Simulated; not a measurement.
# Band structure of NaNO₃

NaNO₃, trigonal, space group R32 (No. 155), with a = 5.007 Å and c = 8.581 Å. The plot shows bands calculated with the LDA functional (a plane-wave cutoff of 420 eV and 6 × 6 × 6 k-points). Dots are the computed points. Zero is the top of the valence band.

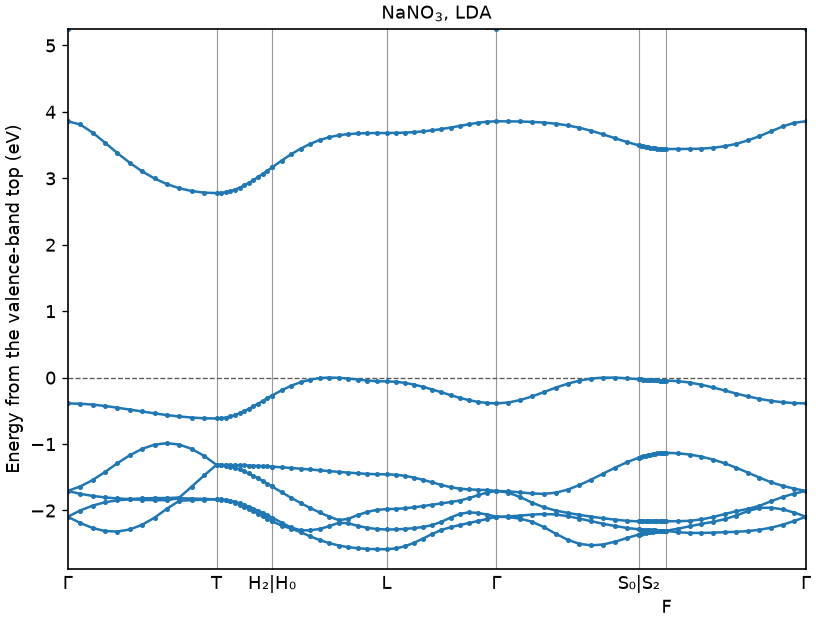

On the lines shown, the highest filled state is between H₀ and L (about 50 % of the way from H₀), the lowest empty one at T. That makes an indirect gap of 2.78 eV. Vertical transitions start at 3.39 eV, between T and H₂ (about 17 % of the way from T). Another maximum, between S₀ and Γ (about 17 % of the way from S₀), lies only 1 meV lower. The uppermost valence band stands alone and spans 0.6 eV. A gap of 0.4 eV parts them from the next set. Gaps from LDA tend to fall short of measured ones, often by a third or more. The structure is taken as given: this run doesn't tell whether it is the form that the compound takes at room conditions.

```
point  highest filled (eV)  lowest empty (eV)  difference (eV)
    Γ                −0.39               3.86             4.25
    T                −0.62               2.78             3.39
   H₂                −0.27               3.16             3.43
   H₀                −0.27               3.16             3.43
    L                −0.06               3.68             3.74
   S₀                −0.03               3.50             3.52
   S₂                −0.03               3.50             3.52
    F                −0.05               3.44             3.49
```

Run time: 18 s on 2 threads of Arm Neoverse V2, shared host (SCF, bands and DOS, LDA, NaNO3, 5 atoms, k-mesh 6×6×6, cutoff 420 eV, dense mesh 12×12×12).
